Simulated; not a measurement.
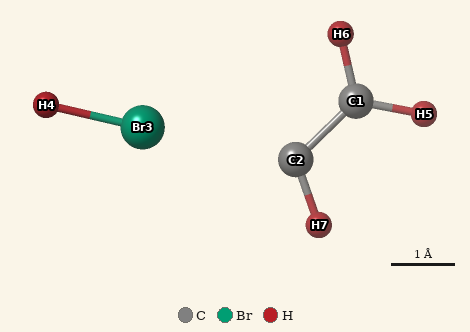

**Figure 1.** The input geometry (ball-and-stick view, seen on its broad side; atoms are numbered from 1 in the order of the input). Bond lengths as drawn: Br–H 1.58 Å, C–C 1.33 Å and C–H 1.10 Å.

**Single-point calculation of C2H4Br (charge −1)**

System: C2H4Br, charge −1.
Method: RKS wB97M-V/def2-TZVPPD.

The geometry comes from this level: PBE0-D4/def2-TZVPD.

Output:
```
Functional definition: wB97M-V
  name "wB97M-V"
  cite "Mardirossian & Head-Gordon, J. Chem. Phys. 144, 214110 (2016) doi:10.1063/1.4952647"
  cite "Becke, J. Chem. Phys. 107, 8554 (1997) doi:10.1063/1.475007"
  cite "Vydrov & Van Voorhis, J. Chem. Phys. 133, 244103 (2010) doi:10.1063/1.3521275"
  # Of w^i u^j: cxij and so on, Table III.
  parameter omega = 0.3/bohr
  parameter cx = 0.15
  parameter cx01 = 1.007
  parameter cx10 = 0.259
  parameter css00 = 0.443
  parameter css04 = -1.437
  parameter css10 = -4.535
  parameter css20 = -3.390
  parameter css43 = 4.278
  parameter cos00 = 1.000
  parameter cos10 = 1.358
  parameter cos20 = 2.924
  parameter cos21 = -8.812
  parameter cos60 = -1.390
  parameter cos61 = 9.142
  parameter b = 6.0
  parameter c = 0.01
  gx(w, u) = 1 - cx + cx01*u + cx10*w
  gss(w, u) = css00 + css04*u^4 + css10*w + css20*w^2 + css43*w^4*u^3
  gos(w, u) = cos00 + cos10*w + (cos20 + cos21*u)*w^2 + (cos60 + cos61*u)*w^6
  exchange = spin_sum(e_x_unif_sr(omega)*gx(b97_w, b97_u_x)) + cx*exact_x_sr(omega) + exact_x_lr(omega)
  correlation = spin_sum(e_c_pw_mod_same_spin*gss(b97_w, b97_u_same))
      + integral(e_c_pw_mod_opposite_spin*gos(b97_w_opposite, b97_u_opposite)) + vv10(b, c)
1033 factors; their error is unknown
273 factors; integrals over basis functions are off by at most 3.1e-5 eV
mean field evaluation 1: about -72177.2587 eV, gradient 2.7e1 eV
mean field evaluation 2: about -72177.4577 eV, gradient 2.5e1 eV
mean field evaluation 4: about -72178.9138 eV, gradient 2.1e0 eV
mean field evaluation 8: about -72178.9279 eV, gradient 9.5e-2 eV
mean field evaluation 16: about -72179.1068 eV, gradient 1.5e-4 eV
mean field -72179.10680402 eV, -2652.5332502919 hartree, gradient 5.1e-5 eV, S^2 0.000000; 0 other end points of the search recorded, 0 dependent functions left out
reference -72179.10687640 eV, -2652.5332529518 hartree; 26, 26 occupied and 173, 173 virtual orbitals, 1033 factors
Total energy: -72179.10687640 eV, -2652.5332529518 hartree
```

This output came from the following input.

The input:
```yaml
crystal:
  periodic: [false, false, false]
  atoms:
    - {symbol: C, position_ang: [-0.289411, 0.641007, -0.305884]}
    - {symbol: C, position_ang: [0.546784, -0.398982, -0.328929]}
    - {symbol: Br, position_ang: [1.447378, -1.508429, 1.714486]}
    - {symbol: H, position_ang: [2.001660, -2.190578, 3.027051]}
    - {symbol: H, position_ang: [-0.697886, 1.145455, -1.196479]}
    - {symbol: H, position_ang: [-0.632780, 1.071819, 0.640976]}
    - {symbol: H, position_ang: [0.823214, -0.746787, -1.340179]}
basis:
  gaussian: {orbitals: "def2-TZVPPD.json"}
total_charge: -1
hamiltonian: {xc: {name: wB97M-V}}
```

Launched with:
```bash
dft run in.yaml --threads 2 --pin off --events-out ev --progress --plain --max-ram 4352MiB
```

Key numbers:

| quantity | value |
| --- | --- |
| outcome | converged |
| total energy | −72179.1069 eV |
| SCF solution under orbital rotations | stable |
| hardware | 2 threads of Arm Neoverse V1, 23 GiB of memory available, shared host |
| wall time | 14 s (CPU time 26 s) |
| peak memory | 0.54 GiB |
